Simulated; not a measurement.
**Geometry relaxation, with input and output: C32Cl (part 1 of 5)**

- system: C32Cl (slab, 33 atoms in the cell)
- method: DFT PBE, scalar-relativistic, plane waves, PAW, PAW set soft_1, spin-polarised

The structure derives from an entry of the Crystallography Open Database. The input holds or restrains some coordinates. Forces given for the steps count only the free coordinates. Figures and captions count atoms from 1; the log counts them from 0 in places.

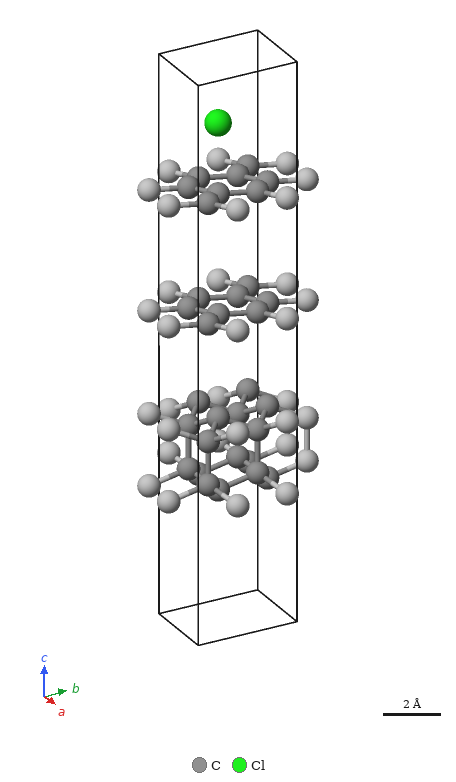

**Figure 1.** The input geometry (ball-and-stick view of the cell of the calculation, with the vacuum cut short, seen slightly off an axis; neighbours outside the cell are drawn fainter). An atom can appear more than once, as a periodic image.

The input:
```yaml
crystal:
  lattice:
    - [5.0231639016, 0.0, 0.0]
    - [-2.5115819508, 4.3501875461, 0.0]
    - [0.0, 0.0, 26.237961707]
  atoms:
    - { symbol: C, position: [0.1666666667, 0.3333333333, 0.1524508666] }
    - { symbol: C, position: [0.1666666667, 0.8333333333, 0.1524508666] }
    - { symbol: C, position: [0.6666666667, 0.3333333333, 0.1524508666] }
    - { symbol: C, position: [0.6666666667, 0.8333333333, 0.1524508666] }
    - { symbol: C, position: [0.3333333333, 0.1666666667, 0.1724398511] }
    - { symbol: C, position: [0.3333333333, 0.6666666667, 0.1724398511] }
    - { symbol: C, position: [0.8333333333, 0.1666666667, 0.1724398511] }
    - { symbol: C, position: [0.8333333333, 0.6666666667, 0.1724398511] }
    - { symbol: C, position: [0.3333333333, 0.1666666667, 0.2321126128] }
    - { symbol: C, position: [0.3333333333, 0.6666666667, 0.2321126128] }
    - { symbol: C, position: [0.8333333333, 0.1666666667, 0.2321126128] }
    - { symbol: C, position: [0.8333333333, 0.6666666667, 0.2321126128] }
    - { symbol: C, position: [0.1666666667, 0.3333333333, 0.2521015973] }
    - { symbol: C, position: [0.1666666667, 0.8333333333, 0.2521015973] }
    - { symbol: C, position: [0.6666666667, 0.3333333333, 0.2521015973] }
    - { symbol: C, position: [0.6666666667, 0.8333333333, 0.2521015973] }
    - { symbol: C, position: [0.1666666667, 0.3333333333, 0.3947335748] }
    - { symbol: C, position: [0.1666666667, 0.8333333333, 0.3947335748] }
    - { symbol: C, position: [0.6666666667, 0.3333333333, 0.3947335748] }
    - { symbol: C, position: [0.6666666667, 0.8333333333, 0.3947335748] }
    - { symbol: C, position: [0.3333333333, 0.1666666667, 0.3947743187] }
    - { symbol: C, position: [0.3333333333, 0.6666666667, 0.3947743187] }
    - { symbol: C, position: [0.8333333333, 0.1666666667, 0.3947743187] }
    - { symbol: C, position: [0.8333333333, 0.6666666667, 0.3947743187] }
    - { symbol: C, position: [0.3333333333, 0.1666666667, 0.5617037585] }
    - { symbol: C, position: [0.3333333333, 0.6666666667, 0.5617037585] }
    - { symbol: C, position: [0.8333333333, 0.1666666667, 0.5617037585] }
    - { symbol: C, position: [0.8333333333, 0.6666666667, 0.5617037585] }
    - { symbol: C, position: [0.1666666667, 0.3333333333, 0.5616735859] }
    - { symbol: C, position: [0.1666666667, 0.8333333333, 0.5616735859] }
    - { symbol: C, position: [0.6666666667, 0.3333333333, 0.5616735859] }
    - { symbol: C, position: [0.6666666667, 0.8333333333, 0.5616735859] }
    - { symbol: Cl, position: [0.6666666667, 0.3333333333, 0.6600345675], spin: 1.0 }
basis:
  ecutwfc: 420
kpoints:
  mp_grid: { grid: [6, 6, 1] }
hamiltonian:
  xc: pbe
  pseudopotentials: { kind: paw, paw: { folder: soft_1 } }
scf:
  occupations: { method: gaussian, width: 0.05 }
output:
  forces: true
  eigenvalues: true
  populations: true
  write_density: true
  write_potential: true
  elf: true
  volumetric_format: npy
magnetization:
  spin_polarized: true
relax:
  adjacent_minimum: "off"
  f_tol: 0.025
  max_steps: 16
  constraints:
    - { sites: [0, 1, 2, 3, 4, 5, 6, 7, 8, 9, 10, 11, 12, 13, 14, 15, 16, 17, 18, 19, 20, 21, 22, 23, 24, 25, 26, 27, 28, 29, 30, 31] }
    - { sites: [32], fix: xy }
efield:
  axis: 3
  dipole_correction: true
  ramp_width: 0.04
```

Run on 4 threads of AMD EPYC (Zen 3), 32 GiB of memory available, shared host.

Command:
```bash
dft run input.yaml --threads 4 --pin off --max-ram 12288MiB --backend cpu --events-out ev --progress --plain --runs-dir out
```

The program's output:
```
Engine: dft, x86_64-unknown-linux-gnu
Pseudopotentials: kind: paw
Pseudopotential: C, paw, valence charge 4, recommended cutoff 420 eV (normal), [file]
Pseudopotential: Cl, paw, valence charge 7, recommended cutoff 420 eV (normal), [file]
Functional definition: PBE
  parameter kappa = 0.804
  parameter beta = 0.06672455060314922
  exchange = pbe_x(kappa = kappa, mu = beta*pi^2/3)
  correlation = pbe_c(beta = beta)
Crystal: 33 atoms, lattice volume = 573.344 Å³
Basis set: ecut = 420 eV, 11313 PW (Γ), exchange–correlation on 72×72×360 points (8 copies of the dense FFT grid, shifted against one another)
Bands: 101, of which v1, the nominal top of the filled ones, is band 68 counted from 1 (67 counted from 0)
Symmetry: 6 space group operations
k-points: 7 of 36 (time reversal used)
Non-local potential: C, projectors of the file, l = 0: 2, l = 1: 2, l = 2: 1
Non-local potential: Cl, projectors of the file, l = 0: 2, l = 1: 2, l = 2: 1
PAW form: soft (Blöchl's): semilocal exchange-correlation on the pseudo side does not see the compensation charge
PAW one-centre angular grid: C, 110 points (default); XC on 64 Gauss nodes
PAW one-centre angular grid: Cl, 110 points (default); XC on 64 Gauss nodes
Starting moments: Σ|m| = 1 μB on 1 of 33 sites
Initial wavefunctions: pseudopotential atomic-orbital guess
Functional: x = pbe(κ = 0.804, μ = 0.2195149727645171), c = pbe(β = 0.06672455060314922)
```

Timing: the PBE relaxation behind this (33 atoms in its input) needed 1.9 min of wall time on 4 threads of AMD EPYC 7R43 (Zen 3). The machine was shared with other jobs. The program was a development build.
